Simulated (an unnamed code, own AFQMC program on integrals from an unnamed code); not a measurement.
# ZnNH₂ (quartet): AFQMC on the coupled-cluster ladder as a fragment species, def2-TZVP

Aim: compute ZnNH₂ (quartet) with auxiliary-field quantum Monte Carlo on the same integrals as coupled cluster, and set the energies side by side.

The runs use the unnamed code, Gaussian basis, and an in-house AFQMC program on its integrals; all values are calculated; def2-TZVP, frozen cores.

Plan: PBE (unrestricted); r2SCAN (unrestricted); CCSD(T) on UHF; PBE0 (unrestricted); B3LYP (unrestricted); CCSD(T) on UHF; wB97M-V (unrestricted); B2PLYP (unrestricted); CCSD(T) on UHF; Phaseless AFQMC, CISD trial on UHF; Phaseless AFQMC, single-determinant trial on UHF; Free-projection AFQMC, CISD trial on UHF.

### Step 1. The system

The geometry is a PBE0/def2-SVP stationary point (not a proven minimum).

4 atoms, charge 0, spin multiplicity 4.

Atoms are counted from 1 here; the program's logs count them from 0.

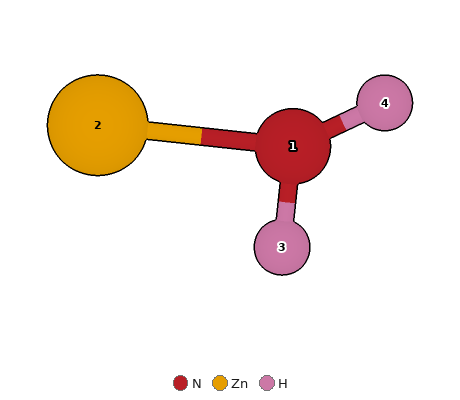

The structure; nitrogen red, zinc amber, hydrogen pink; atoms are numbered from 1 in the order of the file.

As a file:

```xyz
4
charge 0, multiplicity 4
N    -0.4962    0.6174   -0.0943
Zn    0.7042   -1.0488    0.1336
H    -0.7896    0.2728   -1.0659
H    -0.8736    1.5338    0.3127
```

### Step 2. PBE (unrestricted)

in.yaml reads:

```yaml
crystal:
  periodic: [false, false, false]
  atoms:
    - {symbol: N, position_ang: [-0.496245, 0.617434, -0.094338]}
    - {symbol: Zn, position_ang: [0.704224, -1.048798, 0.133593]}
    - {symbol: H, position_ang: [-0.789571, 0.272775, -1.065920]}
    - {symbol: H, position_ang: [-0.873608, 1.533789, 0.312664]}
basis:
  gaussian: {orbitals: def2-TZVP}
magnetization: {spin_polarized: true, initial_magnetization: 3}
hamiltonian: {xc: {name: PBE}}
output: {orbitals: {seedname: orbitals}}
```

The run is started by

```
dft run in.yaml --threads 1 --pin off --events-out ev --progress --plain --max-ram 5632MiB --backend cpu
```

Standard output:

```text
Functional definition: PBE
  name "PBE"
  cite "Perdew, Burke & Ernzerhof, Phys. Rev. Lett. 77, 3865 (1996) doi:10.1103/PhysRevLett.77.3865"
  parent pbe
  parameter kappa = 0.804
  parameter beta = 0.06672455060314922
  exchange = pbe_x(kappa = kappa, mu = beta*pi^2/3)
  correlation = pbe_c(beta = beta)
703 factors; their error is unknown
mean field evaluation 1: about -49890.1105 eV, gradient 1.0e2 eV
mean field evaluation 2: about -49633.6269 eV, gradient 2.6e2 eV
mean field evaluation 4: about -49903.0217 eV, gradient 6.2e1 eV
mean field evaluation 8: about -49928.4282 eV, gradient 4.9e-1 eV
mean field evaluation 16: about -49928.4159 eV, gradient 3.1e-4 eV
mean field evaluation 32: about -49927.7123 eV, gradient 5.6e0 eV
mean field -49928.41586075 eV, -1834.8354401867 hartree, gradient 3.5e-6 eV, S^2 3.754474; 6 other end points of the search recorded, 0 dependent functions left out
reference -49928.41590038 eV, -1834.8354416432 hartree; 21, 18 occupied and 70, 73 virtual orbitals, 703 factors
Total energy: -49928.41590038 eV, -1834.8354416432 hartree
```

It took 3.2 s on 1 thread of AMD EPYC 7R13 (Zen 3), shared host; peak memory 2.4 GiB.

From the report: ⟨S²⟩ of the determinant 3.754 (pure quartet: 3.75).

### Step 3. r2SCAN (unrestricted)

Edit in.yaml of step 2 so:

```diff
@@ -10,3 +10,2 @@
 magnetization: {spin_polarized: true, initial_magnetization: 3}
-hamiltonian: {xc: {name: PBE}}
-output: {orbitals: {seedname: orbitals}}
+hamiltonian: {xc: {name: r2SCAN}}
```

Launched as before.

Standard output, cut to the lines that bear on the results:

```text
Functional definition: r2SCAN
  name "r2SCAN"
  cite "Furness, Kaplan, Ning, Perdew & Sun, J. Phys. Chem. Lett. 11, 8208 (2020) doi:10.1021/acs.jpclett.0c02405"
  cite "Furness, Kaplan, Ning, Perdew & Sun, J. Phys. Chem. Lett. 11, 9248 (2020) doi:10.1021/acs.jpclett.0c03077"
  parent r2scan
[...]
703 factors; their error is unknown
[...]
mean field -49936.45380597 eV, -1835.1308292253 hartree, gradient 8.5e-6 eV, S^2 3.759182; 6 other end points of the search recorded, 0 dependent functions left out
reference -49936.45382215 eV, -1835.1308298197 hartree; 21, 18 occupied and 70, 73 virtual orbitals, 703 factors
Total energy: -49936.45382215 eV, -1835.1308298197 hartree
```

It took 8 s on 1 thread of AMD EPYC 7R13 (Zen 3), shared host; peak memory 2.4 GiB.

From the report: ⟨S²⟩ of the determinant 3.759 (pure quartet: 3.75).

### Step 4. CCSD(T) on UHF

Edit in.yaml of step 3 so:

```diff
@@ -10,2 +10,2 @@
 magnetization: {spin_polarized: true, initial_magnetization: 3}
-hamiltonian: {xc: {name: r2SCAN}}
+correlation: {method: ccsd_t, electrons: outside_noble_gas, hamiltonian_folder: ham}
```

The run is started by

```
dft run in.yaml --threads 1 --pin off --events-out ev --progress --plain --max-ram 16896MiB --backend cuda --devices 0, --max-vram 18GiB
```

Standard output, cut to the lines that bear on the results:

```text
Functional definition: HF
  name "HF"
  cite "Fock, Z. Phys. 61, 126 (1930) doi:10.1007/BF01340294"
  parent pbe
[...]
708 factors; integrals over basis functions are off by at most 8.4e-4 eV
[...]
mean field -49886.55750691 eV, -1833.2971740558 hartree, gradient 2.3e-6 eV, S^2 3.764758; 12 other end points of the search recorded, 0 dependent functions left out
determinant -49886.55750691 eV, -1833.2971740558 hartree, with singles and doubles -49901.43083973 eV, -1833.8437589554 hartree
determinant -49886.39166610 eV, -1833.2910795183 hartree, with singles and doubles -49901.22021368 eV, -1833.8360185909 hartree
determinant -49885.22849681 eV, -1833.2483338353 hartree, with singles and doubles -49900.33330087 eV, -1833.8034251463 hartree
determinant -49884.07126333 eV, -1833.2058062895 hartree, with singles and doubles -49898.97264037 eV, -1833.7534217950 hartree
determinant -49883.72724519 eV, -1833.1931638560 hartree, with singles and doubles -49898.58766073 eV, -1833.7392740542 hartree
determinant -49886.55750691 eV, -1833.2971740558 hartree, with singles and doubles -49901.43484558 eV, -1833.8439061677 hartree
determinant -49886.39166610 eV, -1833.2910795183 hartree, with singles and doubles -49901.22330878 eV, -1833.8361323335 hartree
10 core orbitals not correlated: weight in the atoms' cores, before any rotation towards them, 1.000 or more for the frozen orbitals, at most 0.000 for the correlated occupied ones
reference -49886.55750691 eV, -1833.2971740558 hartree; 11, 8 occupied and 70, 73 virtual orbitals, 708 factors
second order -15.30151799 eV of doubles, -0.00000000 eV of singles
cycle   1  -14.87734793 eV  change   -9.3e-6 eV  update   4.0e-6
perturbative correction -0.36689874 eV, -0.0134832800 hartree
Total energy: -49901.80175358 eV, -1833.8573897879 hartree
```

Run time: 14 s. Hardware: 1 × NVIDIA H100 80GB HBM3 with 1 thread of AMD EPYC 7R13 (Zen 3), shared host; peak host memory 2.4 GiB.

From the report: ⟨S²⟩ of the determinant 3.765 (pure quartet: 3.75); correlation -15.2442 eV; T1 0.018; largest double amplitude 0.03.

This run also writes the integrals to the folder ham.

### Step 5. PBE0 (unrestricted)

Edit in.yaml of step 4 so:

```diff
@@ -10,2 +10,3 @@
 magnetization: {spin_polarized: true, initial_magnetization: 3}
-correlation: {method: ccsd_t, electrons: outside_noble_gas, hamiltonian_folder: ham}
+hamiltonian: {xc: {name: PBE0}}
+output: {orbitals: {seedname: orbitals}}
```

The run is started by

```
dft run in.yaml --threads 1 --pin off --events-out ev --progress --plain --max-ram 5632MiB --backend cpu
```

Standard output:

```text
Functional definition: PBE0
  name "PBE0"
  cite "Adamo & Barone, J. Chem. Phys. 110, 6158 (1999) doi:10.1063/1.478522"
  cite "Perdew, Burke & Ernzerhof, Phys. Rev. Lett. 77, 3865 (1996) doi:10.1103/PhysRevLett.77.3865"
  parent pbe
  parameter a = 0.25
  parameter kappa = 0.804
  parameter beta = 0.06672455060314922
  exchange = (1 - a)*pbe_x(kappa = kappa, mu = beta*pi^2/3) + a*exact_x
  correlation = pbe_c(beta = beta)
784 factors; their error is unknown
mean field evaluation 1: about -49924.1411 eV, gradient 3.3e1 eV
mean field evaluation 2: about -49911.5181 eV, gradient 6.6e1 eV
mean field evaluation 4: about -49928.9535 eV, gradient 2.6e0 eV
mean field evaluation 8: about -49929.0020 eV, gradient 1.3e-1 eV
mean field evaluation 16: about -49929.0852 eV, gradient 1.8e-4 eV
mean field evaluation 32: about -49928.4903 eV, gradient 3.7e0 eV
mean field -49929.08524563 eV, -1834.8600396276 hartree, gradient 1.5e-5 eV, S^2 3.756028; 5 other end points of the search recorded, 0 dependent functions left out
reference -49929.08527585 eV, -1834.8600407380 hartree; 21, 18 occupied and 70, 73 virtual orbitals, 784 factors
Total energy: -49929.08527585 eV, -1834.8600407380 hartree
```

Wall time 4.8 s (1 thread of AMD EPYC 7R13 (Zen 3), shared host); peak memory 2.4 GiB.

From the report: ⟨S²⟩ of the determinant 3.756 (pure quartet: 3.75).

### Step 6. B3LYP (unrestricted)

Edit in.yaml of step 5 so:

```diff
@@ -10,3 +10,2 @@
 magnetization: {spin_polarized: true, initial_magnetization: 3}
-hamiltonian: {xc: {name: PBE0}}
-output: {orbitals: {seedname: orbitals}}
+hamiltonian: {xc: {name: B3LYP}}
```

The command is unchanged.

Standard output, cut to the lines that bear on the results:

```text
Functional definition: B3LYP
  name "B3LYP"
  cite "Stephens, Devlin, Chabalowski & Frisch, J. Phys. Chem. 98, 11623 (1994) doi:10.1021/j100096a001"
  cite "Becke, Phys. Rev. A 38, 3098 (1988) doi:10.1103/PhysRevA.38.3098"
  cite "Lee, Yang & Parr, Phys. Rev. B 37, 785 (1988) doi:10.1103/PhysRevB.37.785"
  cite "Vosko, Wilk & Nusair, Can. J. Phys. 58, 1200 (1980) doi:10.1139/p80-159"
[...]
768 factors; their error is unknown
[...]
mean field -49938.98416100 eV, -1835.2238180576 hartree, gradient 7.2e-6 eV, S^2 3.755163; 6 other end points of the search recorded, 0 dependent functions left out
reference -49938.98436622 eV, -1835.2238255990 hartree; 21, 18 occupied and 70, 73 virtual orbitals, 768 factors
Total energy: -49938.98436622 eV, -1835.2238255990 hartree
```

Run time: 4.2 s. Hardware: 1 thread of AMD EPYC 7R13 (Zen 3), shared host; peak memory 2.4 GiB.

From the report: ⟨S²⟩ of the determinant 3.755 (pure quartet: 3.75).

### Step 7. CCSD(T) on UHF

Edit in.yaml of step 6 so:

```diff
@@ -8,4 +8,4 @@
 basis:
-  gaussian: {orbitals: def2-TZVP}
+  gaussian: {orbitals: def2-TZVPP}
 magnetization: {spin_polarized: true, initial_magnetization: 3}
-hamiltonian: {xc: {name: B3LYP}}
+correlation: {method: ccsd_t, electrons: outside_noble_gas}
```

The run is started by

```
dft run in.yaml --threads 1 --pin off --events-out ev --progress --plain --max-ram 16896MiB --backend cuda --devices 0, --max-vram 18GiB
```

Standard output, cut to the lines that bear on the results:

```text
Functional definition: HF
  name "HF"
  cite "Fock, Z. Phys. 61, 126 (1930) doi:10.1007/BF01340294"
  parent pbe
[...]
802 factors; integrals over basis functions are off by at most 9.1e-4 eV
[...]
mean field -49886.60414023 eV, -1833.2988877986 hartree, gradient 1.4e-6 eV, S^2 3.764733; 12 other end points of the search recorded, 0 dependent functions left out
determinant -49886.60414023 eV, -1833.2988877986 hartree, with singles and doubles -49903.75582411 eV, -1833.9292005556 hartree
determinant -49886.43831519 eV, -1833.2927938409 hartree, with singles and doubles -49903.54510432 eV, -1833.9214567462 hartree
determinant -49885.27571162 eV, -1833.2500689478 hartree, with singles and doubles -49902.67329500 eV, -1833.8894183444 hartree
determinant -49884.12821303 eV, -1833.2078991522 hartree, with singles and doubles -49901.29505387 eV, -1833.8387689171 hartree
determinant -49883.78902745 eV, -1833.1954343121 hartree, with singles and doubles -49900.91521057 eV, -1833.8248099331 hartree
determinant -49886.60414023 eV, -1833.2988877986 hartree, with singles and doubles -49903.59348332 eV, -1833.9232346416 hartree
determinant -49886.43831519 eV, -1833.2927938409 hartree, with singles and doubles -49903.37598170 eV, -1833.9152416042 hartree
10 core orbitals not correlated: weight in the atoms' cores, before any rotation towards them, 1.000 or more for the frozen orbitals, at most 0.000 for the correlated occupied ones
reference -49886.60414023 eV, -1833.2988877986 hartree; 11, 8 occupied and 102, 105 virtual orbitals, 802 factors
second order -17.66386265 eV of doubles, -0.00000000 eV of singles
cycle   1  -16.98934550 eV  change   -2.4e-6 eV  update   2.3e-6
perturbative correction -0.49294152 eV, -0.0181152667 hartree
Total energy: -49904.08642725 eV, -1833.9413499968 hartree
```

Run time: 14 s. Hardware: 1 × NVIDIA H100 80GB HBM3 with 1 thread of AMD EPYC 7R13 (Zen 3), shared host; peak host memory 2.4 GiB.

From the report: ⟨S²⟩ of the determinant 3.765 (pure quartet: 3.75); correlation -17.4823 eV; T1 0.019; largest double amplitude 0.03.

### Step 8. wB97M-V (unrestricted)

Edit in.yaml of step 7 so:

```diff
@@ -8,4 +8,5 @@
 basis:
-  gaussian: {orbitals: def2-TZVPP}
+  gaussian: {orbitals: def2-TZVP}
 magnetization: {spin_polarized: true, initial_magnetization: 3}
-correlation: {method: ccsd_t, electrons: outside_noble_gas}
+hamiltonian: {xc: {name: wB97M-V}}
+output: {orbitals: {seedname: orbitals}}
```

The run is started by

```
dft run in.yaml --threads 1 --pin off --events-out ev --progress --plain --max-ram 5632MiB --backend cpu
```

Standard output, cut to the lines that bear on the results:

```text
Functional definition: wB97M-V
  name "wB97M-V"
  cite "Mardirossian & Head-Gordon, J. Chem. Phys. 144, 214110 (2016) doi:10.1063/1.4952647"
  cite "Becke, J. Chem. Phys. 107, 8554 (1997) doi:10.1063/1.475007"
  cite "Vydrov & Van Voorhis, J. Chem. Phys. 133, 244103 (2010) doi:10.1063/1.3521275"
  # Of w^i u^j: cxij and so on, Table III.
[...]
  gx(w, u) = 1 - cx + cx01*u + cx10*w
  gss(w, u) = css00 + css04*u^4 + css10*w + css20*w^2 + css43*w^4*u^3
  gos(w, u) = cos00 + cos10*w + (cos20 + cos21*u)*w^2 + (cos60 + cos61*u)*w^6
[...]
      + integral(e_c_pw_mod_opposite_spin*gos(b97_w_opposite, b97_u_opposite)) + vv10(b, c)
740 factors; their error is unknown
152 factors; integrals over basis functions are off by at most 2.2e-5 eV
[...]
mean field -49933.99714447 eV, -1835.0405485804 hartree, gradient 1.2e-5 eV, S^2 3.755644; 4 other end points of the search recorded, 0 dependent functions left out
reference -49933.99718125 eV, -1835.0405499319 hartree; 21, 18 occupied and 70, 73 virtual orbitals, 740 factors
Total energy: -49933.99718125 eV, -1835.0405499319 hartree
```

It took 21 s on 1 thread of AMD EPYC 7R13 (Zen 3), shared host; peak memory 2.4 GiB.

From the report: ⟨S²⟩ of the determinant 3.756 (pure quartet: 3.75).

(Part 1 of 2 ends here.)
